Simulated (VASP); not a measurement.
# CaCu2S2: optical spectrum

Wanted: where CaCu2S2 absorbs light, and how strongly it screens. The cell has space group P-3m1. The start is a cell from a database of measured crystal structures.

Method: PBE, no spin polarisation; plane waves and PAW (Cu, Ca_sv, S), in the first sound run; inputs show where later runs differ, in VASP 6.6.1.

## 1. Starting point

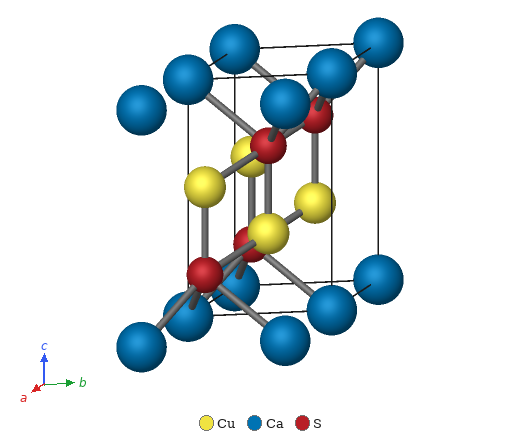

The starting structure, seen slightly off an axis (copper yellow, calcium blue, sulfur red). 2×1×1 cells are drawn. Bonds to atoms that aren't drawn are left out. Some periodic images of atoms are drawn too.

## 2. Ground state

The ground state comes first.

The input, INCAR:

```
SYSTEM = CaCu2S2
PREC = Accurate
ENCUT = 400
EDIFF = 1E-07
NELM = 100
ISMEAR = 0
SIGMA = 0.05
LREAL = .FALSE.
ALGO = Normal
GGA = PE
NBANDS = 28
LASPH = .TRUE.
LORBIT = 11
LWAVE = .FALSE.
LCHARG = .FALSE.
KPAR = 4
```

The input, POSCAR:

```
CaCu2S2
1.0
    3.9399999606      0.0000000000      0.0000000000
   -1.9699999803      3.4121400568      0.0000000000
    0.0000000000      0.0000000000      6.5230000000
Cu Ca S
2 1 2
Direct
    0.6666666667      0.3333333333      0.6235100000
    0.3333333333      0.6666666667      0.3764900000
    0.0000000000      0.0000000000      0.0000000000
    0.6666666667      0.3333333333      0.2537000000
    0.3333333333      0.6666666667      0.7463000000
```

The input, KPOINTS:

```
Automatic mesh
0
Gamma
7 7 4
0 0 0
```

The projector-augmented-wave data sets are Cu, Ca_sv and S (PBE family, release 64).

Launch:

```console
$ mpirun -np 4 vasp_std
```

The program printed:

```text
[banner, memory and clock lines left out]
running    4 mpi-ranks, on    1 nodes
 distrk:  each k-point on    1 cores,    4 groups
 distr:  one band on    1 cores,    1 groups

 POSCAR found type information on POSCAR CuCaS
 POSCAR found :  3 types and       5 ions
 LDA part: xc-table for (Slater+PW92), standard interpolation
 POSCAR, INCAR and KPOINTS ok, starting setup
 FFT: planning ... GRIDC
 FFT: planning ... GRID_SOFT
 FFT: planning ... GRID
 WAVECAR not read
 entering main loop
       N       E                     dE             d eps       ncg     rms          rms(c)
DAV:   1     0.358615778459E+03    0.35862E+03   -0.17121E+04  1568   0.158E+03
DAV:   2     0.954175896495E+01   -0.34907E+03   -0.33995E+03  1584   0.379E+02
DAV:   3    -0.228988205327E+02   -0.32441E+02   -0.31532E+02  2256   0.130E+02
DAV:   4    -0.248346714437E+02   -0.19359E+01   -0.19211E+01  2856   0.296E+01
DAV:   5    -0.248840037783E+02   -0.49332E-01   -0.49211E-01  2408   0.408E+00    0.146E+01
DAV:   6    -0.256355525756E+02   -0.75155E+00   -0.64896E+01  2356   0.136E+02    0.132E+01
DAV:   7    -0.222586290223E+02    0.33769E+01   -0.15526E+01  2048   0.942E+01    0.610E+00
DAV:   8    -0.223405469791E+02   -0.81918E-01   -0.43756E+00  2488   0.291E+01    0.265E+00
DAV:   9    -0.223207199749E+02    0.19827E-01   -0.38066E-01  2808   0.887E+00    0.762E-01
DAV:  10    -0.223235927233E+02   -0.28727E-02   -0.25122E-02  2552   0.119E+00    0.574E-01
DAV:  11    -0.223212137274E+02    0.23790E-02   -0.69019E-03  2564   0.163E+00    0.314E-01
DAV:  12    -0.223211040619E+02    0.10967E-03   -0.56035E-03  2528   0.121E+00    0.474E-02
DAV:  13    -0.223211312234E+02   -0.27161E-04   -0.58170E-04  1832   0.142E-01    0.588E-02
DAV:  14    -0.223211170952E+02    0.14128E-04   -0.63660E-05  2752   0.587E-02    0.316E-02
DAV:  15    -0.223211071689E+02    0.99263E-05   -0.61829E-05  2576   0.157E-01    0.140E-02
DAV:  16    -0.223211083097E+02   -0.11408E-05   -0.13916E-05  2000   0.200E-02    0.512E-03
DAV:  17    -0.223211085995E+02   -0.28980E-06   -0.27351E-06  2464   0.124E-02    0.443E-03
DAV:  18    -0.223211086317E+02   -0.32162E-07   -0.39853E-07  1876   0.487E-03
   1 F= -.22321109E+02 E0= -.22321109E+02  d E =-.156923E-10
```

Wall time 11 s (4 MPI ranks of Intel Xeon 6975P-C (Granite Rapids), shared host); peak memory 0.85 GiB; 38 s of CPU time.

The logs omit lines about the potential files and the build; timing stands in the text.

From OUTCAR (step 2):

```text
ion  position               nearest neighbor table
   1  0.667  0.333  0.624-   5 2.41   5 2.41   5 2.41   4 2.41   2 2.79   2 2.79   2 2.79
   2  0.333  0.667  0.376-   4 2.41   4 2.41   4 2.41   5 2.41   1 2.79   1 2.79   1 2.79
   3  0.000  0.000  0.000-   4 2.81   5 2.81   4 2.81   5 2.81   4 2.81   5 2.81
   4  0.667  0.333  0.254-   2 2.41   2 2.41   2 2.41   1 2.41   3 2.81   3 2.81   3 2.81
   5  0.333  0.667  0.746-   1 2.41   1 2.41   1 2.41   2 2.41   3 2.81   3 2.81   3 2.81

  LATTYP: Found a hexagonal cell.
 ALAT       =     3.9399999606
 C/A-ratio  =     1.6555837729

 Subroutine GETGRP returns: Found 12 space group operations
 (whereof 12 operations were pure point group operations)

The static configuration has the point symmetry D_3d.

 Found     28 irreducible k-points:

   k-points           NKPTS =     28   k-points in BZ     NKDIM =     28   number of bands    NBANDS=     28

   dimension x,y,z NGX =    28 NGY =   28 NGZ =   48
   dimension x,y,z NGXF=    56 NGYF=   56 NGZF=   96

   ENCUT  =  400.0 eV  29.40 Ry    5.42 a.u.   6.43  6.43 10.64*2*pi/ulx,y,z

   NELECT =      44.0000    total number of electrons

 k-points in reciprocal lattice and weights: Automatic mesh
   0.00000000  0.00000000  0.00000000       0.005
   0.14285714 -0.00000000  0.00000000       0.031
   0.28571429 -0.00000000  0.00000000       0.031
   0.42857143 -0.00000000  0.00000000       0.031
   0.14285714  0.14285714  0.00000000       0.031
   0.28571429  0.14285714  0.00000000       0.061
   0.42857143  0.14285714  0.00000000       0.031
   0.28571429  0.28571429  0.00000000       0.031
   0.00000000  0.00000000  0.25000000       0.010
[...]
0.42857143  0.14285714  0.50000000       0.031
   0.28571429  0.28571429  0.50000000       0.031

 average (electrostatic) potential at core
       1 -65.0292       2 -65.0292       3 -43.8502       4 -86.2805       5 -86.2805

 E-fermi :   5.7270

 k-point     1 :       0.0000    0.0000    0.0000
  band No.  band energies     occupation
    ...
     18       4.8827      2.00000
     19       4.8827      2.00000
     20       5.3860      2.00000
     21       5.5226      2.00000
     22       5.5226      2.00000
     23       6.6206      0.00000
     24       7.7967      0.00000
     25       8.3281      0.00000
     26       8.8138      0.00000
     27       8.8138      0.00000
    ...

 k-point     2 :       0.1429   -0.0000    0.0000
  band No.  band energies     occupation
    ...
     18       4.4076      2.00000
     19       4.7660      2.00000
     20       4.8270      2.00000
     21       5.3187      2.00000
     22       5.3652      2.00000
     23       7.3193      0.00000
     24       8.0301      0.00000
     25       8.6913      0.00000
     26       9.2642      0.00000
     27       9.3912      0.00000
    ...

 k-point     3 :       0.2857   -0.0000    0.0000
  band No.  band energies     occupation
    ...
     18       3.9913      2.00000
     19       4.2364      2.00000
     20       4.4491      2.00000
     21       4.8008      2.00000
     22       5.0229      2.00000
     23       7.8147      0.00000
     24       8.1349      0.00000
     25       9.7815      0.00000
     26       9.8821      0.00000
     27      10.1311      0.00000
    ...

  Total       -0.4275338     -0.4275338     -0.3116051      0.0000000      0.0000000     -0.0000000
  in kB       -7.8110702     -7.8110702     -5.6930466      0.0000000      0.0000000     -0.0000000
  external PRESSURE =      -7.1050624 kB  Pullay stress =       0.0000000 kB

  energy-cutoff  :      400.00
  volume of cell :       87.69
      direct lattice vectors                 reciprocal lattice vectors
     3.939999961  0.000000000  0.000000000     0.253807109  0.146535603  0.000000000
    -1.969999980  3.412140057  0.000000000     0.000000000  0.293071206  0.000000000
     0.000000000  0.000000000  6.523000000     0.000000000  0.000000000  0.153303695

 POSITION                                       TOTAL-FORCE (eV/Angst)
 -----------------------------------------------------------------------------------
      1.97000      1.13738      4.06716        -0.000000     -0.000000      0.003395
     -0.00000      2.27476      2.45584         0.000000      0.000000     -0.003395
      0.00000      0.00000      0.00000         0.000000      0.000000      0.000000
      1.97000      1.13738      1.65489        -0.000000      0.000000      0.258520
     -0.00000      2.27476      4.86811        -0.000000      0.000000     -0.258520
 -----------------------------------------------------------------------------------
    total drift:                               -0.000000      0.000000      0.000000

  FREE ENERGIE OF THE ION-ELECTRON SYSTEM (eV)
  ---------------------------------------------------
  free  energy   TOTEN  =       -22.3211086317 eV

  energy  without entropy=      -22.3211086316  energy(sigma->0) =      -22.32110863

 total charge
# of ion       s       p       d       tot
------------------------------------------
    1        0.328   0.317   9.285   9.930
    2        0.328   0.317   9.285   9.930
    3        2.031   5.855   0.287   8.173
    4        1.306   2.416   0.000   3.722
    5        1.306   2.416   0.000   3.722
--------------------------------------------------
tot          5.298  11.322  18.858  35.477

[... 3 further parts left out ...]
```

This run has no spin polarisation, although Cu can carry a moment. The gap is read on the k-mesh alone, so it is an upper bound where the band edges lie off the mesh.

Numbers from this step:

| Property | Result |
| --- | --- |
| free energy (TOTEN) | -22.32 eV |
| Fermi energy | 5.727 eV |
| pressure | -0.7105 GPa |
| gap on the k-mesh | 1.098 eV |
| least direct gap on the k-mesh | 1.098 eV |

The cell has a gap of 1.10 eV on this mesh. Forces of up to 0.26 eV/Å remain in these settings.

## 3. Spectrum

LOPTICS sums the direct transitions; the mesh is finer and NBANDS larger than for the ground state.

INCAR, as its differences from that of step 2:

```diff
@@ -10,5 +10,4 @@
 GGA = PE
-NBANDS = 28
+NBANDS = 64
 LASPH = .TRUE.
-LORBIT = 11
 LWAVE = .FALSE.
@@ -16 +15,4 @@
 KPAR = 4
+LOPTICS = .TRUE.
+NEDOS = 2000
+CSHIFT = 0.2
```

POSCAR is that of step 2.

The input, KPOINTS:

```
Automatic mesh
0
Gamma
9 9 5
0 0 0
```

Launch:

```console
$ mpirun -np 4 vasp_std
```

The program printed:

```text
[... set-up lines as in an earlier step ...]
 entering main loop
       N       E                     dE             d eps       ncg     rms          rms(c)
DAV:   1     0.355443720795E+03    0.35544E+03   -0.13670E+04  7320   0.691E+02
DAV:   2     0.249663643532E+02   -0.33048E+03   -0.29239E+03  6776   0.213E+02
DAV:   3    -0.227697035340E+02   -0.47736E+02   -0.39511E+02  7256   0.707E+01
DAV:   4    -0.248182919626E+02   -0.20486E+01   -0.20176E+01  8936   0.167E+01
DAV:   5    -0.248874148794E+02   -0.69123E-01   -0.69000E-01  8888   0.268E+00    0.146E+01
DAV:   6    -0.261781851125E+02   -0.12908E+01   -0.20895E+01  9280   0.596E+01    0.132E+01
DAV:   7    -0.224335099458E+02    0.37447E+01   -0.62226E+00  8800   0.419E+01    0.508E+00
DAV:   8    -0.224938210547E+02   -0.60311E-01   -0.15469E+00  9488   0.163E+01    0.340E+00
DAV:   9    -0.223389004502E+02    0.15492E+00   -0.73106E-01  9184   0.111E+01    0.980E-01
DAV:  10    -0.223212661813E+02    0.17634E-01   -0.56075E-02 10096   0.279E+00    0.180E-01
DAV:  11    -0.223219609179E+02   -0.69474E-03   -0.70830E-03 10120   0.287E-01    0.166E-01
DAV:  12    -0.223220601744E+02   -0.99256E-04   -0.24607E-04 10080   0.142E-01    0.551E-02
DAV:  13    -0.223220844096E+02   -0.24235E-04   -0.14569E-04 11000   0.126E-01    0.336E-02
DAV:  14    -0.223220723980E+02    0.12012E-04   -0.36459E-05  9976   0.640E-02    0.186E-02
DAV:  15    -0.223220724560E+02   -0.58020E-07   -0.43682E-06  9992   0.259E-02    0.108E-02
DAV:  16    -0.223220726155E+02   -0.15954E-06   -0.13360E-06  9776   0.667E-03    0.383E-03
DAV:  17    -0.223220726393E+02   -0.23744E-07   -0.30846E-08  5720   0.183E-03
   1 F= -.22322073E+02 E0= -.22322073E+02  d E =-.287395E-11
 optical routines
 imaginary and real dielectric function
 recalculating local potential from charge density
 direction            1
 direction            2
 direction            3
```

It took 34 s on 4 MPI ranks; peak memory 1.7 GiB; 2 min of CPU time.

OUTCAR, selected parts (step 3):

```text
The static configuration has the point symmetry D_3d.

 Found     50 irreducible k-points:

   k-points           NKPTS =     50   k-points in BZ     NKDIM =     50   number of bands    NBANDS=     64

   NELECT =      44.0000    total number of electrons

 E-fermi :   5.7326

 k-point     1 :       0.0000    0.0000    0.0000
  band No.  band energies     occupation
    ...
     18       4.8824      2.00000
     19       4.8824      2.00000
     20       5.3858      2.00000
     21       5.5222      2.00000
     22       5.5222      2.00000
     23       6.6204      0.00000
     24       7.7965      0.00000
     25       8.3283      0.00000
     26       8.8141      0.00000
     27       8.8141      0.00000
    ...

 k-point     2 :       0.1111   -0.0000    0.0000
  band No.  band energies     occupation
    ...
     18       4.5376      2.00000
     19       4.8104      2.00000
     20       5.0154      2.00000
     21       5.3895      2.00000
     22       5.4196      2.00000
     23       7.1348      0.00000
     24       7.9471      0.00000
     25       8.5338      0.00000
     26       9.1012      0.00000
     27       9.2622      0.00000
    ...

  Total       -0.4508313     -0.4508313     -0.3302275      0.0000000     -0.0000000      0.0000000
  in kB       -8.2367171     -8.2367171     -6.0332784      0.0000000     -0.0000000      0.0000000
  external PRESSURE =      -7.5022376 kB  Pullay stress =       0.0000000 kB

 POSITION                                       TOTAL-FORCE (eV/Angst)
 -----------------------------------------------------------------------------------
      1.97000      1.13738      4.06716        -0.000000     -0.000000      0.003893
     -0.00000      2.27476      2.45584         0.000000      0.000000     -0.003893
      0.00000      0.00000      0.00000        -0.000000      0.000000      0.000000
      1.97000      1.13738      1.65489         0.000000      0.000000      0.259031
     -0.00000      2.27476      4.86811        -0.000000     -0.000000     -0.259031
 -----------------------------------------------------------------------------------
    total drift:                               -0.000000      0.000000      0.000000

  FREE ENERGIE OF THE ION-ELECTRON SYSTEM (eV)
  ---------------------------------------------------
  free  energy   TOTEN  =       -22.3220726393 eV

  energy  without entropy=      -22.3220726393  energy(sigma->0) =      -22.32207264

 plasma frequency squared (from intraband transitions) (eV^2)
  --------------------------------------------------------------------------------------
       0.000       0.000       0.000
       0.000       0.000       0.000
       0.000      -0.000       0.000

[... 6 parts as in an earlier step ...]

[... 6 further parts left out ...]
```

These are independent-particle spectra without excitons or local fields, and fine structure depends on the mesh and on CSHIFT.

Numbers from this step:

| Quantity | Value |
| --- | --- |
| Fermi energy | 5.733 eV |
| pressure | -0.7502 GPa |

The imaginary dielectric function has structure finer than the step of the table below, so its rows give means over 2 eV, whole bins alone (the curve runs from 0 to 25.0 eV). Peaks (eV: height): xx 3.6: 8.51, 6.6: 7.95; zz 3.1: 10.4, 7.0: 8.47.

Absorption under the direct gap is the tail of the CSHIFT broadening, and fine structure depends on the mesh. Imaginary dielectric function against photon energy; means over each step:

```csv
photon energy (eV),xx,zz
2,2.91,3.12
4,7.35,7.90
6,6.87,7.05
8,6.33,5.92
10,2.71,2.78
12,1.69,1.69
14,1.02,1.06
16,0.731,0.841
18,0.537,0.418
20,0.339,0.320
22,0.264,0.265
```

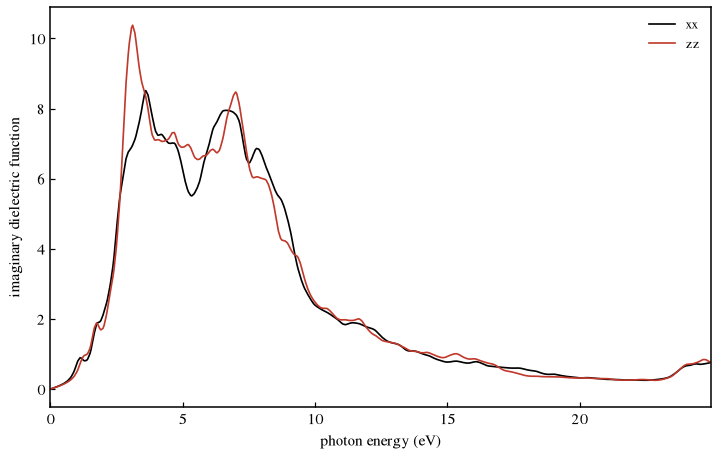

Imaginary dielectric function, plotted against photon energy.

Real dielectric function against photon energy:

```csv
photon energy (eV),xx,zz
0,8.64,8.91
1,9.28,9.63
2,10.3,10.8
3,9.17,10.3
4,5.07,4.93
5,3.20,3.69
6,4.13,2.96
7,0.962,0.870
8,-0.800,-0.874
9,-2.45,-1.71
10,-1.65,-1.58
11,-1.03,-0.939
12,-0.812,-0.969
13,-0.678,-0.619
14,-0.475,-0.380
15,-0.211,-0.138
16,-0.0408,-0.179
17,0.0281,-0.196
18,0.0885,0.0483
19,0.212,0.251
20,0.346,0.386
21,0.475,0.487
22,0.628,0.643
23,0.848,0.848
24,0.994,1.02
```

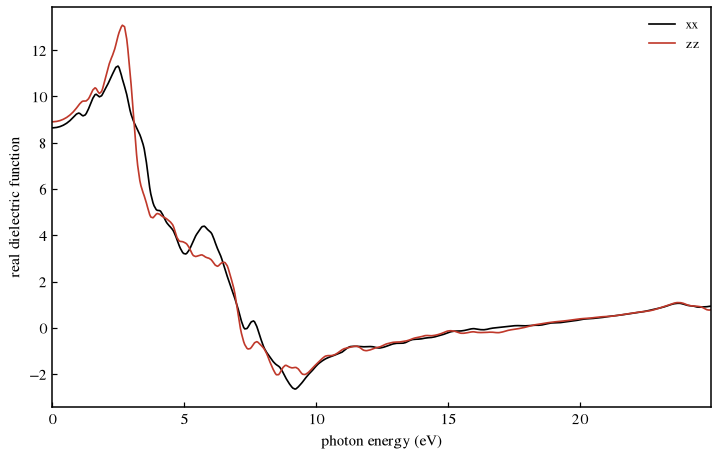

Real dielectric function, plotted against photon energy.

(Continued in part 2 of 3.)

[Lines on the potential files, build, host, timing and source positions are cut from VASP's logs without a mark.]

[Logs are printed without paths, hosts, clocks, repeated set-up lines and the standing remarks that a program may print on its own settings, such as how far it seeks lower states.]

[Hosts, paths, dates, database ids (printed as entryN), source tags and the programs' standing remarks are cut or masked in the printed files.]
